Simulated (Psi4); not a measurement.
**H2CO (formaldehyde) at BLYP/def2-TZVPP**

Aim: the vertical ionisation energy of H2CO (formaldehyde) at BLYP/def2-TZVPP, from 2 runs. 

The calculation is run with Psi4 1.11.

**Measured values to compare with.**

NIST CCCBDB quotes, for the gas: vertical ionisation energy 10.88 eV; dipole moment 2.33 D.

How close the calculation comes is told below.

### Step 1. Starting point

The species is H2CO (4 atoms), meant as a singlet with charge 0. As SMILES, `C=O`. The coordinates come from a PBE0-D4/def2-TZVP relaxation.

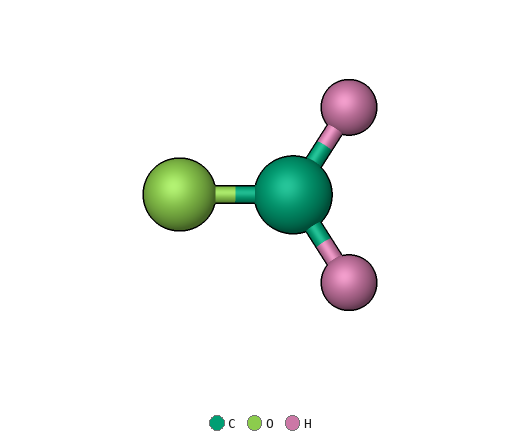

Viewed from a chosen angle; carbon teal, oxygen green, hydrogen pink.

### Step 2. The energy at BLYP/def2-TZVPP

ch2o.py

```python
import psi4

psi4.set_memory(1600000000)
psi4.set_num_threads(1)
psi4.core.set_output_file('psi4.out', False)

mol = psi4.geometry("""
0 1
C     -0.00529123    -0.00415740    -0.00623610
O      1.30769048     1.02876690     1.51423754
H     -1.02952279     1.05767971    -1.49382850
H     -0.27268748    -2.08228922    -0.01417295
units bohr
symmetry c1
""")

options = {'basis': 'def2-TZVPP', 'puream': True, 'e_convergence': 1e-09, 'd_convergence': 1e-08, 'scf_type': 'pk', 'dft_radial_points': 99, 'dft_spherical_points': 590}
psi4.set_options(options)

e, wfn = psi4.energy('blyp', molecule=mol, return_wfn=True)
psi4.oeprop(wfn, 'MAYER_INDICES', 'LOWDIN_CHARGES', 'WIBERG_LOWDIN_INDICES')
print(f'blyp energy: {e:.10f} Eh')
```

The run is started by

```console
$ python ch2o.py
```

psi4.out:

```text
[...]
  Running in c1 symmetry.
[...]
  Nuclear repulsion =   31.458073210444926
[...]
  Multiplicity = 1
[...]
  Nalpha       = 8
  Nbeta        = 8
[...]
    Number of basis functions: 90
[...]
   @RKS iter   1:  -114.34102466575204   -2.23315e-01   7.40996e-03 DIIS/ADIIS
[...]
   @RKS iter  10:  -114.52858668997506   -6.67910e-13   1.44968e-09 DIIS
[...]
    Orbital Energies [Eh]
    ---------------------
    Doubly Occupied:
       1A    -18.793069     2A    -10.004743     3A     -0.975890
       4A     -0.571072     5A     -0.444379     6A     -0.399832
       7A     -0.366682     8A     -0.225808
[...]
  @RKS Final Energy:  -114.52858668997506
   => Energetics <=
    Nuclear Repulsion Energy =             31.4580732104449261
    One-Electron Energy =                -217.8382878873551647
    Two-Electron Energy =                  86.5473528527438134
    DFT Exchange-Correlation Energy =     -14.6957248658086250
    Empirical Dispersion Energy =           0.0000000000000000
    VV10 Nonlocal Energy =                  0.0000000000000000
    Total Energy =                       -114.5285866899750573
[...]
 Multipole Moments:
 ------------------------------------------------------------------------------------
     Multipole            Electronic (a.u.)      Nuclear  (a.u.)        Total (a.u.)
 ------------------------------------------------------------------------------------
 L = 1.  Multiply by 2.5417464519 to convert [e a0] to [Debye]
 Dipole X            :          0.7985018           -1.2903665           -0.4918647
 Dipole Y            :          0.6283161           -1.0152113           -0.3868953
 Dipole Z            :          0.9245953           -1.4941846           -0.5695893
 Magnitude           :                                                    0.8461979
[...]
```

On the terminal:

```text
blyp energy: -114.5285866900 Eh
```

Run time: 7.2 s. Hardware: 1 thread of AMD EPYC 9B14 (Zen 4), shared host; peak memory 0.88 GiB.

### Step 3. The doublet cation: energy and gradient at UBLYP/def2-TZVPP

ch2o.inp

```
memory 1.6 GB

molecule m {
  1 2
  C     -0.00529123    -0.00415740    -0.00623610
  O      1.30769048     1.02876690     1.51423754
  H     -1.02952279     1.05767971    -1.49382850
  H     -0.27268748    -2.08228922    -0.01417295
  units au
  symmetry c1
  no_reorient
  no_com
}

set basis def2-TZVPP
set reference uks
set puream true
set e_convergence 1e-09
set d_convergence 1e-08
set scf_type pk
set dft_radial_points 99
set dft_spherical_points 590
set maxiter 100

result, w = gradient('blyp', return_wfn=True)
```

The run is started by

```console
$ psi4 -n 1 ch2o.inp ch2o.out
```

ch2o.out:

```text
[...]
  Running in c1 symmetry.
[...]
  Nuclear repulsion =   31.458073210444926
[...]
  Multiplicity = 2
[...]
  Nalpha       = 8
  Nbeta        = 7
[...]
    Number of basis functions: 90
[...]
   @UKS iter   1:  -114.09319126375956    2.45179e-02   3.64949e-03 ADIIS/DIIS
[...]
   @UKS iter  11:  -114.13709405350775   -6.49436e-12   2.43494e-09 DIIS
[...]
   @S^2 Observed:                7.550311456E-01
[...]
    Orbital Energies [Eh]
    ---------------------
    Alpha Occupied:
       1A    -19.239704     2A    -10.365032     3A     -1.384028
       4A     -0.926215     5A     -0.823293     6A     -0.779982
       7A     -0.737415     8A     -0.635249
    Alpha Virtual:
       9A     -0.430094    10A     -0.221336    11A     -0.173183
      12A     -0.163620    13A     -0.072116    14A     -0.061774
      15A     -0.023679    16A      0.091291    17A      0.108377
      18A      0.118655    19A      0.130733    20A      0.181082
      21A      0.182308    22A      0.282675    23A      0.384674
      24A      0.409876    25A      0.481205    26A      0.517218
[...]
  @UKS Final Energy:  -114.13709405350775
   => Energetics <=
    Nuclear Repulsion Energy =             31.4580732104449261
    One-Electron Energy =                -211.8702369376624688
    Two-Electron Energy =                  80.6098493705007257
    DFT Exchange-Correlation Energy =     -14.3347796967909300
    Empirical Dispersion Energy =           0.0000000000000000
    VV10 Nonlocal Energy =                  0.0000000000000000
    Total Energy =                       -114.1370940535077523
[...]
 Multipole Moments:
 ------------------------------------------------------------------------------------
     Multipole            Electronic (a.u.)      Nuclear  (a.u.)        Total (a.u.)
 ------------------------------------------------------------------------------------
 L = 1.  Multiply by 2.5417464519 to convert [e a0] to [Debye]
 Dipole X            :         -9.2791923            9.1275662           -0.1516261
 Dipole Y            :         -7.2999188            7.1805813           -0.1193375
 Dipole Z            :        -10.7441293           10.5684823           -0.1756470
 Magnitude           :                                                    0.2609287
[...]
  -Total Gradient:
     Atom            X                  Y                   Z
    ------   -----------------  -----------------  -----------------
       1       -0.006873358769    -0.005367538713    -0.007973167998
       2        0.001885603199     0.001483653575     0.002186156511
       3        0.004961131006    -0.008259617535     0.007711533723
       4        0.000026423656     0.012143344609    -0.001924754771
[...]
```

Wall time 16 s (1 thread of AMD EPYC 9B14 (Zen 4), shared host); peak memory 0.88 GiB.

### Step 4. Results

At BLYP/def2-TZVPP:

| quantity | value |
| --- | --- |
| singlet H2CO: total energy | -114.52859 Eh |
| singlet H2CO: dipole moment | 2.15 D |
| singlet H2CO: HOMO energy | -6.14 eV |
| singlet H2CO: LUMO energy | -2.42 eV |
| singlet H2CO: HOMO–LUMO gap | 3.73 eV |
| doublet cation: total energy | -114.13709 Eh |
| doublet cation: HOMO energy (highest over α and β) | -17.29 eV |
| doublet cation: LUMO energy (lowest over α and β) | -15.22 eV |
| doublet cation: ⟨S²⟩ | 0.755 |
| doublet cation: largest force on an atom | 0.635 eV/Å |
| vertical ionisation energy (to the doublet cation) | 10.653 eV |

**Reading.** Removing an electron at fixed nuclei costs 10.65 eV (246 kcal/mol). The negative HOMO energy of the first species, 6.14 eV, lies 4.51 eV below that difference. The measured vertical value is 10.88 eV (NIST CCCBDB): this level is 0.23 eV (2.1 %) too low. At BLYP/def2-TZVPP: Experiment gives 2.33 D for the dipole moment (NIST CCCBDB), so the computed value is 0.18 D (8 %) too low.
